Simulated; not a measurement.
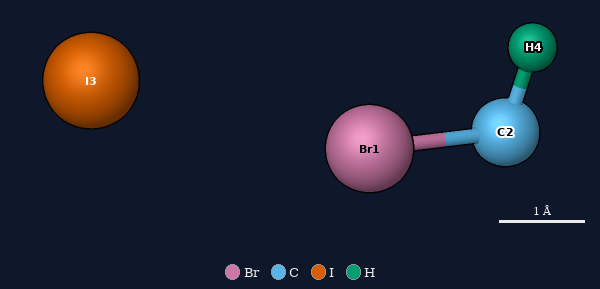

Figure 1. The input geometry (ball-and-stick view, seen at a tilt; atoms are numbered from 1 in the order of the input).

Single-point calculation of CHBrI (charge −1)

- system: CHBrI, charge −1
- method: RKS B3LYP-D4/def2-TZVPPD

The geometry comes from this level: PBE0-D4/def2-TZVPD.

### Input file
```yaml
crystal:
  periodic: [false, false, false]
  atoms:
    - {symbol: Br, position_ang: [-1.429344, -0.040592, -0.026066]}
    - {symbol: C, position_ang: [0.161558, 0.247995, -0.895650]}
    - {symbol: I, position_ang: [-4.409620, 1.572952, 0.486132]}
    - {symbol: H, position_ang: [0.738059, 0.801355, -0.121815]}
basis:
  gaussian: {orbitals: "def2-TZVPPD.json"}
total_charge: -1
hamiltonian: {xc: {name: B3LYP}, dispersion: d4}
```

Run as:
```bash
dft run in.yaml --threads 2 --pin off --events-out ev --progress --plain --max-ram 4352MiB
```

### What the program printed
```
Functional definition: B3LYP
  name "B3LYP"
  cite "Stephens, Devlin, Chabalowski & Frisch, J. Phys. Chem. 98, 11623 (1994) doi:10.1021/j100096a001"
  cite "Becke, Phys. Rev. A 38, 3098 (1988) doi:10.1103/PhysRevA.38.3098"
  cite "Lee, Yang & Parr, Phys. Rev. B 37, 785 (1988) doi:10.1103/PhysRevB.37.785"
  cite "Vosko, Wilk & Nusair, Can. J. Phys. 58, 1200 (1980) doi:10.1139/p80-159"
  parameter a0 = 0.2
  parameter ax = 0.72
  parameter ac = 0.81
  exchange = (1 - a0 - ax)*slater_x + ax*b88_x + a0*exact_x
  correlation = (1 - ac)*vwn_rpa_c + ac*lyp_c
1132 factors; their error is unknown
mean field evaluation 1: about -79198.0005 eV, gradient 4.6e1 eV
mean field evaluation 2: about -79187.1718 eV, gradient 7.8e1 eV
mean field evaluation 4: about -79202.6912 eV, gradient 1.2e1 eV
mean field evaluation 8: about -79203.2038 eV, gradient 3.3e-2 eV
mean field evaluation 16: about -79203.6469 eV, gradient 2.3e-4 eV
mean field -79203.64689710 eV, -2910.6803373083 hartree, gradient 4.0e-5 eV, S^2 0.000000; 0 other end points of the search recorded, 0 dependent functions left out
reference -79203.64714768 eV, -2910.6803465171 hartree; 34, 34 occupied and 136, 136 virtual orbitals, 1132 factors
Total energy: -79203.79360704 eV, -2910.6857287991 hartree
```

### Results in brief

```json
{"quantity": "outcome", "value": "converged"}
{"quantity": "total energy", "value": "−79203.7936 eV"}
{"quantity": "mean-field energy", "value": "−79203.6471 eV"}
{"quantity": "dispersion energy", "value": "−0.1465 eV"}
{"quantity": "SCF solution under orbital rotations", "value": "stable"}
{"quantity": "hardware", "value": "2 threads of Arm Neoverse V1, 23 GiB of memory available, shared host"}
{"quantity": "wall time", "value": "4.5 s (CPU time 8.8 s)"}
{"quantity": "peak memory", "value": "0.4 GiB"}
```
